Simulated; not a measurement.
## Run report: LaGePt, single-point calculation

- system: LaGePt (6 atoms in the cell)
- method: DFT, PBEsol, plane waves, PAW, spin-polarised

The structure derives from a Materials Project entry.

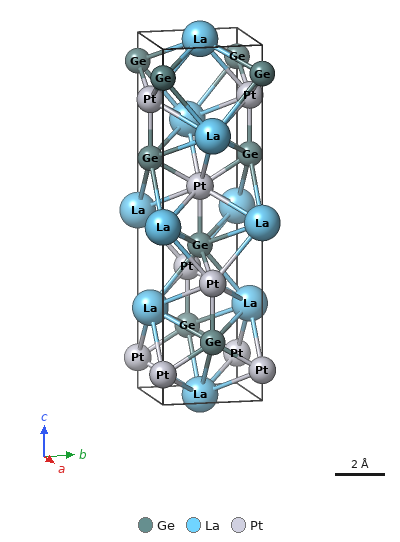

Figure 1. The structure (ball-and-stick view of the cell 2 times as large as that of the calculation, set on its symmetry axes, seen slightly off an axis). An atom can appear more than once, as a periodic image.

The input:
```yaml
crystal:
  lattice:
    - [-2.1210983781, 2.1210983781, 7.4768427874]
    - [2.1210983781, -2.1210983781, 7.4768427874]
    - [2.1210983781, 2.1210983781, -7.4768427874]
  atoms:
    - { symbol: Ge, position: [0.6694663891, 0.1694663891, 0.5], spin: 2.0 }
    - { symbol: Ge, position: [0.9194663891, 0.9194663891, 0.0], spin: 3.0 }
    - { symbol: La, position: [0.2492999014, 0.7492999014, 0.5], spin: 2.0 }
    - { symbol: La, position: [0.4992999014, 0.4992999014, 0.0], spin: 2.0 }
    - { symbol: Pt, position: [0.8352327094, 0.3352327094, 0.5], spin: 3.0 }
    - { symbol: Pt, position: [0.0852327094, 0.0852327094, 0.0], spin: 3.0 }
basis:
  ecutwfc: 420
kpoints:
  mp_grid: { grid: [10, 10, 10] }
hamiltonian:
  xc: pbesol
scf:
  occupations: { method: gaussian, width: 0.05 }
output:
  forces: true
  eigenvalues: true
  stress: true
magnetization:
  spin_polarized: true
```

Hardware: 8 threads of Arm Neoverse V2, 24 GiB of memory available, shared host.

Command:
```bash
dft run input.yaml --threads 8 --pin off --max-ram 14336MiB --backend cpu --events-out ev --progress --plain --runs-dir out
```

What the program printed:
```
Warning: where an SCF of this run starts from atoms to list the orders of its open shells, Ge (site 1, from 0) starts with 2.00 μB on its 4p shell, in the place of the 3.00 μB that the deck gives it: its open shells can hold no more by Hund's first rule. To start from spheres of the given moment, type scf.initial_density.shell_occupations: []
Warning: where an SCF of this run starts from atoms to list the orders of its open shells, La (sites 2, 3, from 0) starts with 0.13 μB on its 4f shell and 0.87 μB on its 5d shell, in the place of the 2.00 μB that the deck gives it: its open shells can hold no more by Hund's first rule. To start from spheres of the given moment, type scf.initial_density.shell_occupations: []
Warning: where an SCF of this run starts from atoms to list the orders of its open shells, Pt (sites 4, 5, from 0) starts with 1.00 μB on its 5d shell and 1.00 μB on its 6s shell, in the place of the 3.00 μB that the deck gives it: its open shells can hold no more by Hund's first rule. To start from spheres of the given moment, type scf.initial_density.shell_occupations: []
basis.fft_grid_basis auto: the FFT boxes are laid along the combinations [[1, 0, 1], [0, 1, 1], [0, 0, 1]] of the cell's own vectors, 4.242, 4.242 and 8.056 Å long. The dense box has 30×30×54 points. Along the cell's own vectors, as sized, it would have 54×54×54, 3.24 times as many. Of the 4 symmetry operations that the crystal satisfies within crystal.symmetry.tolerance (time reversal apart; of a slab, those that keep its plane) the dense box along the cell's own vectors carries 4, and the one as laid loses 3 of those. basis.fft_grid_basis: typed keeps the cell's own vectors: state it where this run's energies or levels are differenced outside the engine with another run's, or held beside a run that keeps those vectors.
Engine: dft, aarch64-unknown-linux-gnu
Pseudopotentials: kind: paw
Pseudopotential: Ge, paw, valence charge 14, recommended cutoff 420 eV (normal), Ge.paw
Pseudopotential: La, paw, valence charge 11, recommended cutoff 420 eV (normal), La.paw
Pseudopotential: Pt, paw, valence charge 18, recommended cutoff 420 eV (normal), Pt.paw
Functional definition: PBEsol
  exchange = pbesol_x
  correlation = pbesol_c
Crystal: 6 atoms, lattice volume = 134.555 Å³
Basis set: ecut = 420 eV, 2593 PW (Γ), FFT grids on a1+a3, a2+a3, a3, exchange–correlation on 60×60×108 points (8 copies of the dense FFT grid, shifted against one another)
Bands: 61, of which v1, the nominal top of the filled ones, is band 43 counted from 1 (42 counted from 0)
Symmetry: 4 space group operations
Space group: Imm2 (ITA 44), of the structure as read, at distance tolerance 5.1e-5 Å
Magnetic group: BNS 44.229 (UNI 327), of the structure as read, at distance tolerance 5.1e-5 Å
k-points: 171 of 1000 (time reversal used)
Non-local potential: Ge, projectors of the file, l = 0: 2, l = 1: 2, l = 2: 3, l = 3: 1
Non-local potential: La, projectors of the file, l = 0: 3, l = 1: 2, l = 2: 2, l = 3: 3
Non-local potential: Pt, projectors of the file, l = 0: 3, l = 1: 2, l = 2: 2, l = 3: 1
PAW form: soft (Blöchl's): semilocal exchange-correlation on the pseudo side does not see the compensation charge
PAW frozen core: Ge, regenerated for the run's functional, and the local potential with it (the file was generated under x = pbe(κ = 0.804, μ = 0.2195149727645171), c = pbe(β = 0.06672455060314922))
PAW frozen core: La, regenerated for the run's functional, and the local potential with it (the file was generated under x = pbe(κ = 0.804, μ = 0.2195149727645171), c = pbe(β = 0.06672455060314922))
PAW frozen core: Pt, regenerated for the run's functional, and the local potential with it (the file was generated under x = pbe(κ = 0.804, μ = 0.2195149727645171), c = pbe(β = 0.06672455060314922))
PAW one-centre angular grid: Ge, 590 points (default); XC on 64 Gauss nodes
PAW one-centre angular grid: La, 590 points (default); XC on 64 Gauss nodes
PAW one-centre angular grid: Pt, 590 points (default); XC on 64 Gauss nodes
Initial density: superposition of atomic densities (chi_scale 0.1, normalization cell, long waves kept (reshape's long-wave potential 0.00 eV rms))
Starting moments: Σ|m| = 15 μB on 6 of 6 sites
Initial wavefunctions: pseudopotential atomic-orbital guess
Functional: x = pbesol(κ = 0.804, μ = 0.12345679012345678), c = pbesol(β = 0.046)
SCF iter   1: F=—  HF=-45598.369407 eV  |F-HF|=—  |Δ(HF+E_count)|=         —  Δρ=1.08e-1 (↑1.08e-1 ↓6.47e-2)  dr2=6.74e1  dr2_m=1.84e0  M=2.645 μB ∫|m|=2.674 μB  β_m=0.30  ethr=3.10e-3  ⟨swp⟩=5.8  Hψ=67092  notcnv=0
Mixer restart at iter 1: flushing history
preconditioner: auto → Kerker (q_TF=auto, 2.532 Å⁻¹)  [metal: Δε(μ)=0.001 eV  Ē_g=13.200 eV  σ=0.050 eV  W_gap=0.01  n_scr=34 (ndim 8)  ℏωp=26.0 eV  f_vac=0.000  D(μ)=7.04/eV (n_scr^D=54)]
spin=Collinear: Kerker preconditioning applied to the charge; magnetization (m = ρ↑ − ρ↓) channel mixes plain (no charge-response kernel on spin).
SCF iter   2: F=—  HF=-45602.901092 eV  |F-HF|=—  |Δ(HF+E_count)|=    4.53e0  Δρ=5.40e-2 (↑5.40e-2 ↓3.20e-2)  dr2=1.14e1  dr2_m=1.03e0  M=1.778 μB ∫|m|=1.793 μB  β_m=0.40  ethr=3.10e-3  ⟨swp⟩=3.7  Hψ=47216  notcnv=0  defer=2032
SCF iter   3: F=—  HF=-45602.871863 eV  |F-HF|=—  |Δ(HF+E_count)|=   2.92e-2  Δρ=1.91e-2 (↑1.91e-2 ↓1.66e-2)  dr2=6.00e-1  dr2_m=2.98e-1  M=0.801 μB ∫|m|=0.840 μB  β_m=0.55  ethr=3.10e-3  ⟨swp⟩=3.9  Hψ=41648  notcnv=0  defer=2196
SCF iter   4: F=—  HF=-45603.499662 eV  |F-HF|=—  |Δ(HF+E_count)|=   6.28e-1  Δρ=7.31e-3 (↑6.38e-3 ↓7.31e-3)  dr2=1.85e-1  dr2_m=2.15e-2  M=0.288 μB ∫|m|=0.314 μB  β_m=0.69  ethr=6.98e-4  ⟨swp⟩=2.9  Hψ=33859  notcnv=0  defer=2396
SCF iter   5: F=—  HF=-45603.706620 eV  |F-HF|=—  |Δ(HF+E_count)|=   2.07e-1  Δρ=2.43e-3 (↑2.43e-3 ↓1.95e-3)  dr2=4.14e-2  dr2_m=1.57e-3  M=0.108 μB ∫|m|=0.116 μB  β_m=0.85  ethr=2.15e-4  ⟨swp⟩=2.7  Hψ=40004  notcnv=0  defer=2404
SCF iter   6: F=—  HF=-45603.713510 eV  |F-HF|=—  |Δ(HF+E_count)|=   6.89e-3  Δρ=4.90e-4 (↑4.90e-4 ↓3.56e-4)  dr2=1.68e-3  dr2_m=4.65e-5  M=0.004 μB ∫|m|=0.006 μB  β_m=0.90  ethr=4.81e-5  ⟨swp⟩=3.0  Hψ=32069  notcnv=0  defer=2404
SCF iter   7: F=—  HF=-45603.713422 eV  |F-HF|=—  |Δ(HF+E_count)|=   8.87e-5  Δρ=1.53e-4 (↑1.45e-4 ↓1.53e-4)  dr2=9.25e-5  dr2_m=2.91e-6  M=-0.005 μB ∫|m|=0.005 μB  β_m=0.87  ethr=1.95e-6  ⟨swp⟩=2.0  Hψ=35657  notcnv=0  defer=2404
SCF iter   8: F=—  HF=-45603.713424 eV  |F-HF|=—  |Δ(HF+E_count)|=   2.57e-6  Δρ=8.54e-5 (↑8.54e-5 ↓7.93e-5)  dr2=3.13e-5  dr2_m=8.17e-7  M=-0.003 μB ∫|m|=0.003 μB  β_m=0.77  ethr=1.08e-7  ⟨swp⟩=3.0  Hψ=35327  notcnv=0  defer=2404
SCF iter   9: F=—  HF=-45603.713409 eV  |F-HF|=—  |Δ(HF+E_count)|=   1.52e-5  Δρ=4.08e-5 (↑4.08e-5 ↓3.55e-5)  dr2=7.66e-6  dr2_m=2.85e-7  M=-0.002 μB ∫|m|=0.002 μB  β_m=0.88  ethr=3.63e-8  ⟨swp⟩=2.4  Hψ=32380  notcnv=0  defer=2404
SCF iter  10: F=—  HF=-45603.713407 eV  |F-HF|=—  |Δ(HF+E_count)|=   1.66e-6  Δρ=1.07e-5 (↑1.07e-5 ↓1.01e-5)  dr2=7.25e-7  dr2_m=2.28e-8  M=-0.000 μB ∫|m|=0.000 μB  β_m=0.94  ethr=8.91e-9  ⟨swp⟩=2.0  Hψ=32995  notcnv=0  defer=2404
SCF iter  11: F=—  HF=-45603.713407 eV  |F-HF|=—  |Δ(HF+E_count)|=   1.43e-7  Δρ=2.16e-6 (↑2.16e-6 ↓2.03e-6)  dr2=4.05e-8  dr2_m=1.29e-9  M=-0.000 μB ∫|m|=0.000 μB  β_m=0.97  ethr=8.43e-10  ⟨swp⟩=2.0  Hψ=34596  notcnv=0  defer=2404
SCF iter  12: F=—  HF=-45603.713407 eV  |F-HF|=—  |Δ(HF+E_count)|=   4.66e-9  Δρ=6.43e-7 (↑6.05e-7 ↓6.43e-7)  dr2=2.15e-9  dr2_m=3.90e-11  M=-0.000 μB ∫|m|=0.000 μB  β_m=0.91  ethr=4.71e-11  ⟨swp⟩=2.0  Hψ=33647  notcnv=0  defer=2404
SCF iter  13: F=-45603.713407 eV  HF=-45603.713407 eV  |F-HF|=5.38e-10  |Δ(HF+E_count)|=  5.75e-10  Δρ=2.58e-7 (↑2.33e-7 ↓2.58e-7)  dr2=3.98e-10  dr2_m=9.36e-12  M=-0.000 μB ∫|m|=0.000 μB  ethr=2.49e-12  ⟨swp⟩=10.0  Hψ=94149  notcnv=0
SCF 1 converged in 13 iterations: F = -45603.713407 eV  dr2 = 3.98e-10
  greatest PAW one-centre occupation: 1.000 electrons in one spin orbital (limit 2), on the Pt atom at site 5 (counted from 0), in its partial waves of l = 0
```

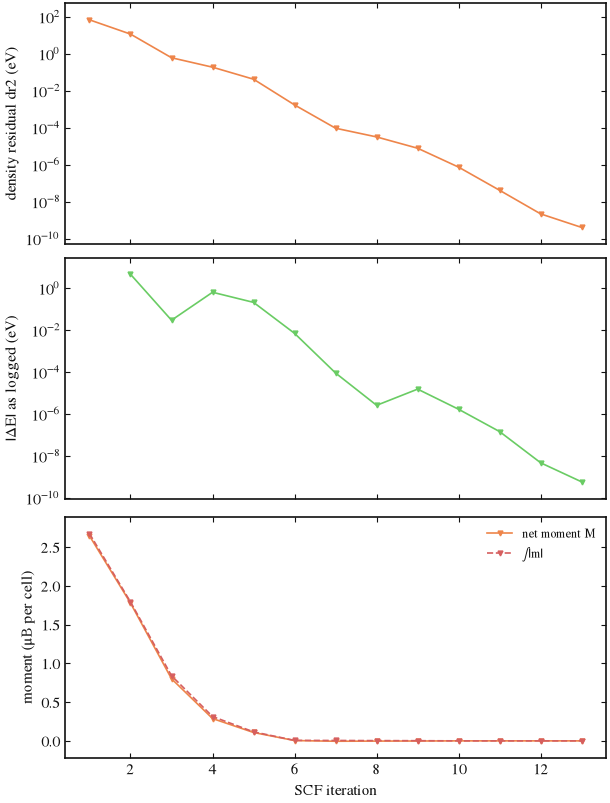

Figure 2. Convergence of the self-consistent field: density residual dr2, size of the energy change and magnetic moment against the SCF iteration. The residual falls at every step. The net moment goes from 2.6 to 0.0 μB per cell, and ∫|m| falls to zero.

```
WARN: the starting moments were not kept: the SCF closed with an absolute magnetisation of 1.3e-5 μB, where they sum to 15 μB in size (6 sites). That is at most 0.1 of that sum. Measured as dr2_m measures the in/out step, that magnetisation stands 4.6e-12 eV from none, at or under the dr2_threshold of 1.0e-7 eV: it is no larger than a step whose dr2_m would equal this threshold. The system may hold no moment; this SCF shows only that its start led to no more than that. To try another start: raise the starting moments (crystal.atoms[].spin, magnetization.per_species, magnetization.initial_magnetization, or on a non-collinear deck that types none of these the spinor_matrix: blocks that start its atoms; where the total moment is fixed, keep their sum and leave initial_magnetization as it is; typed ones take the place of any that the run laid by itself, positive ones on a crystal's lanthanoids without a Hubbard term where scf.initial_density.shell_occupations: [] is typed) or, if the notice of its spin-set hold's release reads "site moments contracting" or "site moments show no strong build", lengthen the hold (scf.mixing.spin_hold: { on: { confirm: 4 } }). Each may lead to a state that holds a moment. A second SCF, from the converged charge density, with the starting moments and any scf.initial_density.shell_occupations laid on it anew, would have followed, and was not run: the deck does not ask for one (magnetization.retry_lost_moments is false, the default). To let it run, set magnetization.retry_lost_moments: true and run the deck again, where that key's refused combinations let it; where memory then withholds it, that run's warning says so.
SCF converged after 13 iterations
Magnetization: -0.0000 μB (43.0000 up, 43.0000 down)
Absolute magnetization: 0.0000 μB (∫|ρ↑−ρ↓|, with the PAW one-centre terms)
Spin contamination: 0.0000 ħ² per cell (⟨S²⟩ above its minimum at these occupations)
Per-site moments (μB) at R_I (Å): [(-8.516851500663162e-7, 1.0176016725865535), (-8.503687102158818e-7, 1.0176016725865535), (-1.1771535744376726e-6, 1.3317610645077824), (-1.1819754290196063e-6, 1.3317610645077824), (-4.985071898380082e-7, 1.0176016725865535), (-4.99457650225012e-7, 1.0176016725865535)]
Free energy (F): -45603.713407 eV
Harris-Foulkes:  -45603.713407 eV  (|F-HF|=5.38e-10)
Internal energy: -45603.707627 eV  (E = F + TS)
E sigma→0 (E₀):  -45603.710517 eV
Entropy (-TS):   -0.005780 eV (-0.963 meV/atom)
Fermi energy:    14.165094 eV
--- Per-component energies (eV) ---
  E_band       = -740.053261
  E_kinetic    = 1889.144474
  E_local      = -10049.687718  (includes V_loc(G=0)·N_el)
  E_nonlocal   = 1440.861002
  E_hartree    = 4178.575557
  E_xc         = -950.799163
  E_vxc        = -1033.315199  (∫ρ·V_xc dr)
  E_paw        = -33251.104185  (= ΣΔE_a)
  E_vpaw       = -1344.208434  (= ΣTr[D̂ρ^β])
  E_aug_tail   = 0.001000  (compensation charges beyond the density's cutoff)
  E_ewald      = -8863.447447
  E_core_change = 2.748854  (= ΣΔE_core)
  E_smearing   = -0.005780  (= −TS)
  E_closure    = 0.000000  (closes the sum)
  Σ components = -45603.713407   (vs F -45603.713407, Δ=0.00e0)
--- Forces (eV/Å), atoms counted from 1 ---
  atom   1  Ge     0.00000000     0.00000000    -0.00305589
  atom   2  Ge    -0.00000000     0.00000000    -0.00305270
  atom   3  La     0.00000000     0.00000000     0.00120767
  atom   4  La     0.00000000     0.00000000     0.00122760
  atom   5  Pt    -0.00000000     0.00000000     0.00184313
  atom   6  Pt     0.00000000     0.00000000     0.00183567
  max |Σ_I F_I| component: 5.49e-6 eV/Å
--- Stress (GPa, compression-positive) ---
        0.011929      -0.000000      -0.000000
       -0.000000       0.011935      -0.000000
       -0.000000      -0.000000      -0.003412
  P = ⅓ Tr σ = 0.0068 GPa (0.068 kbar)
--- Band table (eV; the first three rows and the last of 342) ---
  k-point 0 ↑: bands = ["-84.3452", "-84.3452", "-38.5990", "-38.5974", "-38.5923", "-38.5923", "-38.4380", "-38.4380", "-18.2938", "-18.2635", "-9.8443", "-9.8415", "-9.8298", "-9.8291", "-9.8248", "-9.8248", "-9.8243", "-9.8196", "-9.8196", "-9.8154", "-2.3628", "-1.9422", "-1.9422", "-1.9015", "-1.9015", "-1.8995", "4.0452", "5.5418", "8.8255", "9.2066", "9.8525", "9.8525", "10.2565", "10.4367", "10.7693", "10.7693", "10.7837", "10.9693", "11.2767", "13.8205", "13.8205", "14.3930", "14.5359", "14.5456", "14.5456", "14.8981", "16.1988", "16.2004", "16.2004", "16.3351", "16.3540", "16.4483", "16.4485", "16.4485", "16.4621", "16.4662", "16.6745", "16.6745", "16.7176", "16.7176", "17.3653"]
  k-point 1 ↑: bands = ["-84.3452", "-84.3452", "-38.5989", "-38.5974", "-38.5924", "-38.5924", "-38.4381", "-38.4381", "-18.2894", "-18.2611", "-9.8438", "-9.8411", "-9.8302", "-9.8294", "-9.8251", "-9.8245", "-9.8241", "-9.8203", "-9.8202", "-9.8153", "-2.3357", "-1.9882", "-1.9721", "-1.9496", "-1.9321", "-1.8901", "4.2400", "5.5493", "8.9434", "9.2767", "9.7172", "9.9039", "10.3025", "10.4043", "10.6318", "10.8047", "10.9415", "11.0235", "11.2461", "13.2404", "13.6217", "14.1149", "14.2026", "14.5234", "15.1912", "15.2272", "16.0756", "16.1422", "16.2576", "16.3018", "16.3683", "16.4410", "16.4472", "16.4604", "16.4628", "16.4745", "16.6613", "16.6623", "16.7338", "16.7920", "17.3700"]
  k-point 2 ↑: bands = ["-84.3452", "-84.3452", "-38.5987", "-38.5975", "-38.5927", "-38.5927", "-38.4383", "-38.4383", "-18.2780", "-18.2552", "-9.8423", "-9.8399", "-9.8307", "-9.8300", "-9.8259", "-9.8244", "-9.8235", "-9.8219", "-9.8219", "-9.8154", "-2.2679", "-2.0943", "-2.0442", "-2.0358", "-2.0037", "-1.8917", "4.6787", "5.5607", "9.0887", "9.4685", "9.5337", "10.1426", "10.3144", "10.3294", "10.7424", "10.8081", "10.9565", "10.9930", "11.4251", "12.6746", "12.8450", "13.4933", "14.1501", "14.5411", "15.4362", "15.7326", "15.9232", "16.0988", "16.1399", "16.2656", "16.3866", "16.4422", "16.4493", "16.4607", "16.4732", "16.4878", "16.5901", "16.6953", "16.7905", "16.9669", "17.0759"]
  k-point 170 ↓: bands = ["-84.3452", "-84.3452", "-38.5982", "-38.5982", "-38.5923", "-38.5923", "-38.4380", "-38.4380", "-18.2786", "-18.2786", "-9.8434", "-9.8434", "-9.8295", "-9.8294", "-9.8246", "-9.8245", "-9.8199", "-9.8199", "-9.8194", "-9.8194", "-2.1440", "-2.1440", "-1.9578", "-1.9578", "-1.8853", "-1.8853", "4.7262", "4.7263", "9.0443", "9.0443", "9.7559", "9.7559", "10.4173", "10.4173", "10.8740", "10.8740", "10.8961", "10.8961", "12.3623", "12.3623", "13.8204", "13.8204", "14.5715", "14.5715", "14.9444", "14.9444", "16.2267", "16.2267", "16.3346", "16.3346", "16.3673", "16.3673", "16.4483", "16.4483", "16.4586", "16.4586", "16.5833", "16.5833", "16.9754", "16.9754", "17.9433"]
```

Key numbers:

| quantity | value |
| --- | --- |
| outcome | converged |
| space group (tolerance 0.01 Å) | I4₁md (109) |
| electrons treated | 86 |
| free energy | −45603.7134 eV |
| Fermi energy | 14.165 eV |
| gap on the k-point mesh | none (metallic) |
| net moment of the cell | 0.00 μB |
| integrated absolute moment | 0.00 μB |
| pressure | 0.01 GPa |
| largest force (length of the vector) | 0.003 eV/Å |
| wall time | 62 s (CPU time 8 min) |
| peak memory | 2 GiB |

Notes:

Settings chosen away from the usual ones: magnetization set to {"spin_polarized": true}. Warnings of the run: some starting moments were not kept. Spin–orbit coupling is left out, which matters for Pt.
